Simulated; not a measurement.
# C6H10: single points with varied inputs

How do the results and run time of C6H10 respond when the settings are drawn wide?

Program: an electronic-structure code, Gaussian basis. Level of theory: the settings change from run to run. These are calculated values, not measurements.

1 further run of the same task is left out (it didn't finish).

**1. The geometry**

The geometry comes from an earlier relaxation with PBE0-D4 in a triple-zeta def2 set; it is a stationary point, not always the lowest conformer.

SMILES `CC#CCCC`, 16 atoms, charge 0, spin multiplicity 1.

Atoms are counted from 1 here; the program's logs count them from 0.

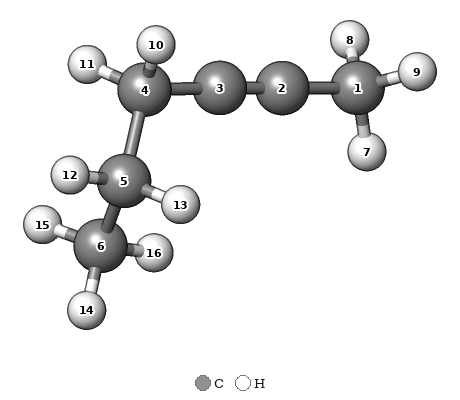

The geometry (carbon grey, hydrogen white); atoms are numbered from 1 in the order of the file.

**2. MP2/STO-3G**

Set apart from the defaults: charge +1, multiplicity 2, density fitting with def2-universal-jkfit, finite nuclei.

in.yaml

```yaml
crystal:
  periodic: [false, false, false]
  atoms:
    - {symbol: C, position_ang: [0.591114, -1.272503, 2.783076]}
    - {symbol: C, position_ang: [0.688148, -0.839062, 1.401637]}
    - {symbol: C, position_ang: [0.772444, -0.485866, 0.255112]}
    - {symbol: C, position_ang: [0.855806, -0.034828, -1.125754]}
    - {symbol: C, position_ang: [-0.084162, 1.132101, -1.438623]}
    - {symbol: C, position_ang: [-1.549167, 0.779787, -1.260484]}
    - {symbol: H, position_ang: [-0.390439, -1.035112, 3.201699]}
    - {symbol: H, position_ang: [0.737115, -2.352638, 2.866966]}
    - {symbol: H, position_ang: [1.346277, -0.783631, 3.404104]}
    - {symbol: H, position_ang: [1.888293, 0.256791, -1.345796]}
    - {symbol: H, position_ang: [0.625666, -0.874645, -1.792435]}
    - {symbol: H, position_ang: [0.101633, 1.452633, -2.468676]}
    - {symbol: H, position_ang: [0.177052, 1.976804, -0.794072]}
    - {symbol: H, position_ang: [-2.191956, 1.633536, -1.485738]}
    - {symbol: H, position_ang: [-1.839778, -0.041034, -1.922626]}
    - {symbol: H, position_ang: [-1.750846, 0.464965, -0.234089]}
basis:
  gaussian: {orbitals: STO-3G, fitting: {mean_field: def2-universal-jkfit}, nuclear_model: gaussian}
total_charge: 1
magnetization: {spin_polarized: true, initial_magnetization: 1}
hamiltonian: {xc: {name: HF}}
correlation: {method: mp2}
```

On the command line:

```console
dft run in.yaml --threads 2 --pin off --events-out ev --progress --plain --max-ram 32768MiB --backend cpu
```

Standard output:

```text
Functional definition: HF
  name "HF"
  cite "Fock, Z. Phys. 61, 126 (1930) doi:10.1007/BF01340294"
  parent pbe
  exchange = exact_x
  correlation = 0
630 factors; integrals over basis functions are off by at most 3.8e-3 eV
mean field evaluation 1: about -6255.3651 eV, gradient 1.3e1 eV
mean field evaluation 2: about -6256.6771 eV, gradient 3.9e0 eV
mean field evaluation 4: about -6256.8490 eV, gradient 5.9e-1 eV
mean field evaluation 8: about -6256.8578 eV, gradient 1.9e-3 eV
mean field evaluation 16: about -6256.8576 eV, gradient 3.3e-3 eV
mean field evaluation 32: about -6255.7692 eV, gradient 9.3e0 eV
mean field -6256.85789504 eV, -229.9352865921 hartree, gradient 2.9e-6 eV, S^2 0.753442; 7 other end points of the search recorded, 0 dependent functions left out
6 core orbitals not correlated: weight in the atoms' cores, before any rotation towards them, 1.000 or more for the frozen orbitals, at most 0.000 for the correlated occupied ones
reference -6256.85789504 eV, -229.9352865921 hartree; 17, 16 occupied and 17, 18 virtual orbitals, 630 factors
second order -8.42511096 eV of doubles, -0.00000000 eV of singles
Total energy: -6265.28300600 eV, -230.2449037091 hartree
```

Run time: 1.8 s. Hardware: 2 threads of AMD EPYC 7R13, shared host.

⟨S²⟩ 0.753.

**3. HSE06/STO-3G**

This run has atoms shaken by 0.03 Å.

in.yaml

```yaml
crystal:
  periodic: [false, false, false]
  atoms:
    - {symbol: C, position_ang: [0.632785, -1.304234, 2.803942]}
    - {symbol: C, position_ang: [0.687637, -0.883495, 1.352548]}
    - {symbol: C, position_ang: [0.770997, -0.493069, 0.226680]}
    - {symbol: C, position_ang: [0.863829, -0.093944, -1.138139]}
    - {symbol: C, position_ang: [-0.107519, 1.110980, -1.437437]}
    - {symbol: C, position_ang: [-1.614555, 0.801353, -1.301808]}
    - {symbol: H, position_ang: [-0.420615, -0.998869, 3.243388]}
    - {symbol: H, position_ang: [0.661101, -2.333140, 2.837980]}
    - {symbol: H, position_ang: [1.374485, -0.827228, 3.395254]}
    - {symbol: H, position_ang: [1.880015, 0.269212, -1.364961]}
    - {symbol: H, position_ang: [0.616049, -0.833868, -1.795744]}
    - {symbol: H, position_ang: [0.072774, 1.398693, -2.480684]}
    - {symbol: H, position_ang: [0.146406, 1.924042, -0.823741]}
    - {symbol: H, position_ang: [-2.161476, 1.645559, -1.446948]}
    - {symbol: H, position_ang: [-1.865421, -0.039284, -1.938526]}
    - {symbol: H, position_ang: [-1.776556, 0.499911, -0.216677]}
basis:
  gaussian: {orbitals: STO-3G}
hamiltonian: {xc: {name: HSE06}}
output: {forces: true}
```

The command is unchanged.

Standard output, shortened:

```text
Functional definition: HSE06
  name "HSE06"
  cite "Heyd, Scuseria & Ernzerhof, J. Chem. Phys. 118, 8207 (2003) doi:10.1063/1.1564060"
  cite "Krukau, Vydrov, Izmaylov & Scuseria, J. Chem. Phys. 125, 224106 (2006) doi:10.1063/1.2404663"
  cite "Heyd & Scuseria, J. Chem. Phys. 120, 7274 (2004) doi:10.1063/1.1668634"
  cite "Ernzerhof & Perdew, J. Chem. Phys. 109, 3313 (1998) doi:10.1063/1.476928"
  cite "Perdew, Burke & Ernzerhof, Phys. Rev. Lett. 77, 3865 (1996) doi:10.1103/PhysRevLett.77.3865"
  parent pbe
[...]
  # The whole range is PBE's own exchange, as in plane waves. The composition of these papers is wPBEh.
[...]
561 factors; integrals over basis functions are off by at most 4.0e-5 eV
100 factors; integrals over basis functions are off by at most 2.1e-7 eV
[...]
Atom 6 at    -0.420615    -0.998869     3.243388 Å, force     2.393466    -0.580040    -0.934529 eV/Å
Atom 7 at     0.661101    -2.333140     2.837980 Å, force     0.517294    -3.469685     0.501648 eV/Å
Atom 8 at     1.374485    -0.827228     3.395254 Å, force     1.361792     0.526835     0.868294 eV/Å
Atom 9 at     1.880015     0.269212    -1.364961 Å, force     0.076639    -0.183814    -0.080096 eV/Å
Atom 10 at     0.616049    -0.833868    -1.795744 Å, force    -0.760570    -3.240656    -2.503697 eV/Å
Atom 11 at     0.072774     1.398693    -2.480684 Å, force     0.170143     0.216005    -0.114599 eV/Å
Atom 12 at     0.146406     1.924042    -0.823741 Å, force     0.581231     1.778458     1.367510 eV/Å
Atom 13 at    -2.161476     1.645559    -1.446948 Å, force    -2.379719     3.215509    -1.139915 eV/Å
Atom 14 at    -1.865421    -0.039284    -1.938526 Å, force    -0.549833    -0.118601    -0.392768 eV/Å
Atom 15 at    -1.776556     0.499911    -0.216677 Å, force    -0.049334     0.137708    -1.485584 eV/Å
Dipole moment:    -0.017995     0.020228     0.020292 e Å
```

It took 1.2 s on 2 threads of AMD EPYC 7R13, shared host.

Largest force 5.896 eV/Å, dipole 0.16 D.

**4. revPBE/def2-SVP**

Set apart from the defaults: unrestricted orbitals.

in.yaml

```yaml
crystal:
  periodic: [false, false, false]
  atoms:
    - {symbol: C, position_ang: [0.591114, -1.272503, 2.783076]}
    - {symbol: C, position_ang: [0.688148, -0.839062, 1.401637]}
    - {symbol: C, position_ang: [0.772444, -0.485866, 0.255112]}
    - {symbol: C, position_ang: [0.855806, -0.034828, -1.125754]}
    - {symbol: C, position_ang: [-0.084162, 1.132101, -1.438623]}
    - {symbol: C, position_ang: [-1.549167, 0.779787, -1.260484]}
    - {symbol: H, position_ang: [-0.390439, -1.035112, 3.201699]}
    - {symbol: H, position_ang: [0.737115, -2.352638, 2.866966]}
    - {symbol: H, position_ang: [1.346277, -0.783631, 3.404104]}
    - {symbol: H, position_ang: [1.888293, 0.256791, -1.345796]}
    - {symbol: H, position_ang: [0.625666, -0.874645, -1.792435]}
    - {symbol: H, position_ang: [0.101633, 1.452633, -2.468676]}
    - {symbol: H, position_ang: [0.177052, 1.976804, -0.794072]}
    - {symbol: H, position_ang: [-2.191956, 1.633536, -1.485738]}
    - {symbol: H, position_ang: [-1.839778, -0.041034, -1.922626]}
    - {symbol: H, position_ang: [-1.750846, 0.464965, -0.234089]}
basis:
  gaussian: {orbitals: def2-SVP}
magnetization: {spin_polarized: true, initial_magnetization: 0}
hamiltonian: {xc: {name: revPBE}}
```

Launched as before.

Standard output:

```text
Functional definition: revPBE
  name "revPBE"
  cite "Zhang & Yang, Phys. Rev. Lett. 80, 890 (1998) doi:10.1103/PhysRevLett.80.890"
  cite "Perdew, Burke & Ernzerhof, Phys. Rev. Lett. 77, 3865 (1996) doi:10.1103/PhysRevLett.77.3865"
  parameter kappa = 1.245
  parameter beta = 0.06672455060314922
  exchange = pbe_x(kappa = kappa, mu = beta*pi^2/3)
  correlation = pbe_c(beta = beta)
1528 factors; their error is unknown
mean field evaluation 1: about -6362.7724 eV, gradient 5.2e1 eV
mean field evaluation 2: about -6350.0447 eV, gradient 7.0e1 eV
mean field evaluation 4: about -6376.9546 eV, gradient 8.8e0 eV
mean field evaluation 8: about -6377.2616 eV, gradient 2.2e-1 eV
mean field evaluation 16: about -6377.2618 eV, gradient 3.3e-5 eV
mean field -6377.26178377 eV, -234.3600478901 hartree, gradient 3.3e-5 eV, S^2 0.000000; 0 other end points of the search recorded, 0 dependent functions left out
reference -6377.26183269 eV, -234.3600496882 hartree; 23, 23 occupied and 111, 111 virtual orbitals, 1528 factors
Total energy: -6377.26183269 eV, -234.3600496882 hartree
```

Wall time 2.6 s (2 threads of AMD EPYC 7R13, shared host).

⟨S²⟩ 0.000.

**5. revPBE/ANO-RCC-VTZP**

This run has D3(BJ) with three-body dispersion, the search for lower states set to off.

Edit in.yaml of step 4 so:

```diff
@@ -20,4 +20,5 @@
 basis:
-  gaussian: {orbitals: def2-SVP}
-magnetization: {spin_polarized: true, initial_magnetization: 0}
-hamiltonian: {xc: {name: revPBE}}
+  gaussian: {orbitals: ANO-RCC-VTZP}
+hamiltonian: {xc: {name: revPBE}, dispersion: d3bjatm}
+scf: {lower_state_search: off}
+output: {forces: true}
```

On the command line:

```console
dft run in.yaml --threads 2 --pin off --events-out ev --progress --plain --max-ram 32768MiB --backend cuda --devices 0, --max-vram 18GiB
```

Standard output, shortened:

```text
Functional definition: revPBE
  name "revPBE"
  cite "Zhang & Yang, Phys. Rev. Lett. 80, 890 (1998) doi:10.1103/PhysRevLett.80.890"
  cite "Perdew, Burke & Ernzerhof, Phys. Rev. Lett. 77, 3865 (1996) doi:10.1103/PhysRevLett.77.3865"
[...]
1848 factors; their error is unknown
[...]
mean field -6386.98640452 eV, -234.7174211112 hartree, gradient 3.2e-6 eV, S^2 0.000000; 0 other end points of the search recorded, 0 dependent functions left out
[...]
reference -6386.98649734 eV, -234.7174245225 hartree; 23, 23 occupied and 297, 297 virtual orbitals, 1848 factors
Total energy: -6387.79008942 eV, -234.7469559866 hartree
Relativity: scalar
Atom 0 at     0.591114    -1.272503     2.783076 Å, force    -0.000512    -0.005733     0.017915 eV/Å
Atom 1 at     0.688148    -0.839062     1.401637 Å, force    -0.072890    -0.259799     0.872303 eV/Å
[...]
Atom 8 at     1.346277    -0.783631     3.404104 Å, force     0.160308     0.096728     0.158113 eV/Å
Atom 9 at     1.888293     0.256791    -1.345796 Å, force     0.222341     0.060114    -0.064677 eV/Å
Atom 10 at     0.625666    -0.874645    -1.792435 Å, force    -0.046022    -0.168737    -0.155340 eV/Å
Atom 11 at     0.101633     1.452633    -2.468676 Å, force     0.038249     0.071622    -0.207846 eV/Å
Atom 12 at     0.177052     1.976804    -0.794072 Å, force     0.055086     0.164494     0.126757 eV/Å
Atom 13 at    -2.191956     1.633536    -1.485738 Å, force    -0.140004     0.172009    -0.045663 eV/Å
Atom 14 at    -1.839778    -0.041034    -1.922626 Å, force    -0.060618    -0.167349    -0.130242 eV/Å
Atom 15 at    -1.750846     0.464965    -0.234089 Å, force    -0.041509    -0.064128     0.196361 eV/Å
Dipole moment:    -0.008052     0.012659     0.019302 e Å
Checks for a lower state left out: stability, starts, cluster_reference, orbital_swaps, neighbouring_geometries, increment
```

Run time: 8.5 s. Hardware: 1 × H100 (card shared with other runs) with 2 threads of AMD EPYC 7R13, shared host; peak host memory 1.1 GiB.

Largest force 0.942 eV/Å, dipole 0.12 D.

**6. SVWN5/def2-mTZVP**

This run has atoms shaken by 0.15 Å.

in.yaml

```yaml
crystal:
  periodic: [false, false, false]
  atoms:
    - {symbol: C, position_ang: [0.357340, -1.434124, 2.745548]}
    - {symbol: C, position_ang: [0.771216, -0.727751, 1.160179]}
    - {symbol: C, position_ang: [1.085338, -0.475697, 0.147719]}
    - {symbol: C, position_ang: [1.183685, 0.107452, -1.214625]}
    - {symbol: C, position_ang: [-0.003128, 1.019708, -1.546918]}
    - {symbol: C, position_ang: [-1.883450, 0.664882, -1.048026]}
    - {symbol: H, position_ang: [-0.129110, -1.187513, 3.147056]}
    - {symbol: H, position_ang: [0.985477, -2.555667, 2.692092]}
    - {symbol: H, position_ang: [1.516147, -0.760411, 3.354173]}
    - {symbol: H, position_ang: [2.008858, 0.218822, -1.489323]}
    - {symbol: H, position_ang: [0.781345, -0.841353, -1.808908]}
    - {symbol: H, position_ang: [0.086054, 1.403533, -2.443073]}
    - {symbol: H, position_ang: [0.185024, 2.148183, -0.836468]}
    - {symbol: H, position_ang: [-2.237347, 1.585425, -1.491758]}
    - {symbol: H, position_ang: [-1.847759, 0.006873, -2.257384]}
    - {symbol: H, position_ang: [-1.567142, 0.601581, -0.131310]}
basis:
  gaussian: {orbitals: def2-mTZVP}
hamiltonian: {xc: {name: SVWN5}}
output: {forces: true}
```

On the command line:

```console
dft run in.yaml --threads 2 --pin off --events-out ev --progress --plain --max-ram 32768MiB --backend cpu
```

Standard output, shortened:

```text
Functional definition: SVWN5
  name "SVWN5"
  cite "Dirac, Proc. Camb. Phil. Soc. 26, 376 (1930) doi:10.1017/S0305004100016108"
  cite "Slater, Phys. Rev. 81, 385 (1951) doi:10.1103/PhysRev.81.385"
  cite "Vosko, Wilk & Nusair, Can. J. Phys. 58, 1200 (1980) doi:10.1139/p80-159"
[...]
1544 factors; their error is unknown
[...]
mean field -6307.00010830 eV, -231.7779789418 hartree, gradient 3.7e-5 eV, S^2 0.000000; 0 other end points of the search recorded, 0 dependent functions left out
[...]
reference -6307.00015721 eV, -231.7779807393 hartree; 23, 23 occupied and 121, 121 virtual orbitals, 1544 factors
Total energy: -6307.00015721 eV, -231.7779807393 hartree
Atom 0 at     0.357340    -1.434124     2.745548 Å, force    48.906000   -18.613357   -35.546329 eV/Å
Atom 1 at     0.771216    -0.727751     1.160179 Å, force    -6.753276    -6.614105    20.730836 eV/Å
[...]
Atom 6 at    -0.129110    -1.187513     3.147056 Å, force   -40.794435    19.417228    32.069975 eV/Å
Atom 7 at     0.985477    -2.555667     2.692092 Å, force    -2.858253     3.067938     0.420931 eV/Å
Atom 8 at     1.516147    -0.760411     3.354173 Å, force    -3.230947    -1.814710    -1.388401 eV/Å
Atom 9 at     2.008858     0.218822    -1.489323 Å, force    13.013480     2.841139    -4.644221 eV/Å
Atom 10 at     0.781345    -0.841353    -1.808908 Å, force     1.130150     1.023933     0.378756 eV/Å
Atom 11 at     0.086054     1.403533    -2.443073 Å, force     0.017772     1.660084    -5.337855 eV/Å
Atom 12 at     0.185024     2.148183    -0.836468 Å, force    -0.551888    -2.972579    -1.695998 eV/Å
Atom 13 at    -2.237347     1.585425    -1.491758 Å, force    -0.389468     0.747887     0.778257 eV/Å
Atom 14 at    -1.847759     0.006873    -2.257384 Å, force    -0.686715     0.493261     4.492837 eV/Å
Atom 15 at    -1.567142     0.601581    -0.131310 Å, force     0.844528    -1.535592     5.697259 eV/Å
Dipole moment:     0.068136    -0.016286    -0.079855 e Å
```

It took 1.7 s on 2 threads of AMD EPYC 7R13, shared host.

Largest force 63.260 eV/Å, dipole 0.51 D.

**7. RPBE/6-31G**

This run has D4 dispersion.

in.yaml

```yaml
crystal:
  periodic: [false, false, false]
  atoms:
    - {symbol: C, position_ang: [0.591114, -1.272503, 2.783076]}
    - {symbol: C, position_ang: [0.688148, -0.839062, 1.401637]}
    - {symbol: C, position_ang: [0.772444, -0.485866, 0.255112]}
    - {symbol: C, position_ang: [0.855806, -0.034828, -1.125754]}
    - {symbol: C, position_ang: [-0.084162, 1.132101, -1.438623]}
    - {symbol: C, position_ang: [-1.549167, 0.779787, -1.260484]}
    - {symbol: H, position_ang: [-0.390439, -1.035112, 3.201699]}
    - {symbol: H, position_ang: [0.737115, -2.352638, 2.866966]}
    - {symbol: H, position_ang: [1.346277, -0.783631, 3.404104]}
    - {symbol: H, position_ang: [1.888293, 0.256791, -1.345796]}
    - {symbol: H, position_ang: [0.625666, -0.874645, -1.792435]}
    - {symbol: H, position_ang: [0.101633, 1.452633, -2.468676]}
    - {symbol: H, position_ang: [0.177052, 1.976804, -0.794072]}
    - {symbol: H, position_ang: [-2.191956, 1.633536, -1.485738]}
    - {symbol: H, position_ang: [-1.839778, -0.041034, -1.922626]}
    - {symbol: H, position_ang: [-1.750846, 0.464965, -0.234089]}
basis:
  gaussian: {orbitals: 6-31G}
hamiltonian: {xc: {name: RPBE}, dispersion: d4}
output: {forces: true}
```

Launched as before.

Standard output, shortened:

```text
Functional definition: RPBE
  name "RPBE"
  cite "Hammer, Hansen & Nørskov, Phys. Rev. B 59, 7413 (1999) doi:10.1103/PhysRevB.59.7413"
  cite "Perdew, Burke & Ernzerhof, Phys. Rev. Lett. 77, 3865 (1996) doi:10.1103/PhysRevLett.77.3865"
[...]
1081 factors; integrals over basis functions are off by at most 1.9e-4 eV
[...]
mean field -6382.94806493 eV, -234.5690148684 hartree, gradient 3.7e-5 eV, S^2 0.000000; 0 other end points of the search recorded, 0 dependent functions left out
[...]
reference -6382.94809062 eV, -234.5690158125 hartree; 23, 23 occupied and 51, 51 virtual orbitals, 1081 factors
Total energy: -6384.07020847 eV, -234.6102528831 hartree
Atom 0 at     0.591114    -1.272503     2.783076 Å, force     0.002351     0.000656    -0.002877 eV/Å
Atom 1 at     0.688148    -0.839062     1.401637 Å, force    -0.161264    -0.572411     1.914005 eV/Å
[...]
Atom 6 at    -0.390439    -1.035112     3.201699 Å, force    -0.352415     0.059258     0.227033 eV/Å
Atom 7 at     0.737115    -2.352638     2.866966 Å, force     0.047081    -0.408656     0.111412 eV/Å
Atom 8 at     1.346277    -0.783631     3.404104 Å, force     0.262943     0.147230     0.301466 eV/Å
Atom 9 at     1.888293     0.256791    -1.345796 Å, force     0.390715     0.129136    -0.159848 eV/Å
Atom 10 at     0.625666    -0.874645    -1.792435 Å, force    -0.083953    -0.273056    -0.322260 eV/Å
Atom 11 at     0.101633     1.452633    -2.468676 Å, force     0.061931     0.138059    -0.389767 eV/Å
Atom 12 at     0.177052     1.976804    -0.794072 Å, force     0.100751     0.317241     0.234464 eV/Å
Atom 13 at    -2.191956     1.633536    -1.485738 Å, force    -0.250987     0.311538    -0.082333 eV/Å
Atom 14 at    -1.839778    -0.041034    -1.922626 Å, force    -0.104932    -0.300741    -0.237844 eV/Å
Atom 15 at    -1.750846     0.464965    -0.234089 Å, force    -0.066066    -0.115912     0.365694 eV/Å
Dipole moment:    -0.007546     0.007297     0.026382 e Å
```

It took 1.6 s on 2 threads of AMD EPYC 7R13, shared host.

Largest force 2.004 eV/Å, dipole 0.14 D.

**8. revPBE/def2-TZVP**

Options: D4 dispersion.

Edit in.yaml of step 7 so:

```diff
@@ -20,4 +20,4 @@
 basis:
-  gaussian: {orbitals: 6-31G}
-hamiltonian: {xc: {name: RPBE}, dispersion: d4}
+  gaussian: {orbitals: def2-TZVP}
+hamiltonian: {xc: {name: revPBE}, dispersion: d4}
 output: {forces: true}
```

Launched as before.

Standard output, shortened:

```text
Functional definition: revPBE
  name "revPBE"
  cite "Zhang & Yang, Phys. Rev. Lett. 80, 890 (1998) doi:10.1103/PhysRevLett.80.890"
  cite "Perdew, Burke & Ernzerhof, Phys. Rev. Lett. 77, 3865 (1996) doi:10.1103/PhysRevLett.77.3865"
[...]
1520 factors; their error is unknown
[...]
mean field -6384.17605785 eV, -234.6141427761 hartree, gradient 1.7e-5 eV, S^2 0.000000; 0 other end points of the search recorded, 0 dependent functions left out
[...]
reference -6384.17612388 eV, -234.6141452025 hartree; 23, 23 occupied and 223, 223 virtual orbitals, 1520 factors
Total energy: -6385.16195334 eV, -234.6503737671 hartree
Atom 0 at     0.591114    -1.272503     2.783076 Å, force     0.001698     0.011996    -0.034151 eV/Å
Atom 1 at     0.688148    -0.839062     1.401637 Å, force    -0.079238    -0.295683     0.983142 eV/Å
[...]
Atom 6 at    -0.390439    -1.035112     3.201699 Å, force    -0.244835     0.050376     0.131173 eV/Å
Atom 7 at     0.737115    -2.352638     2.866966 Å, force     0.034256    -0.275091     0.047589 eV/Å
Atom 8 at     1.346277    -0.783631     3.404104 Å, force     0.185128     0.111981     0.180845 eV/Å
Atom 9 at     1.888293     0.256791    -1.345796 Å, force     0.258907     0.072226    -0.076084 eV/Å
Atom 10 at     0.625666    -0.874645    -1.792435 Å, force    -0.052164    -0.196988    -0.182699 eV/Å
Atom 11 at     0.101633     1.452633    -2.468676 Å, force     0.045097     0.085200    -0.246511 eV/Å
Atom 12 at     0.177052     1.976804    -0.794072 Å, force     0.065404     0.199256     0.147913 eV/Å
Atom 13 at    -2.191956     1.633536    -1.485738 Å, force    -0.161155     0.201098    -0.054016 eV/Å
Atom 14 at    -1.839778    -0.041034    -1.922626 Å, force    -0.071759    -0.193327    -0.152136 eV/Å
Atom 15 at    -1.750846     0.464965    -0.234089 Å, force    -0.049670    -0.074838     0.231205 eV/Å
Dipole moment:    -0.010056     0.014495     0.018435 e Å
```

Run time: 3.9 s. Hardware: 2 threads of AMD EPYC 7R13, shared host.

Largest force 1.067 eV/Å, dipole 0.12 D.

(Part 1 of 2 ends here.)
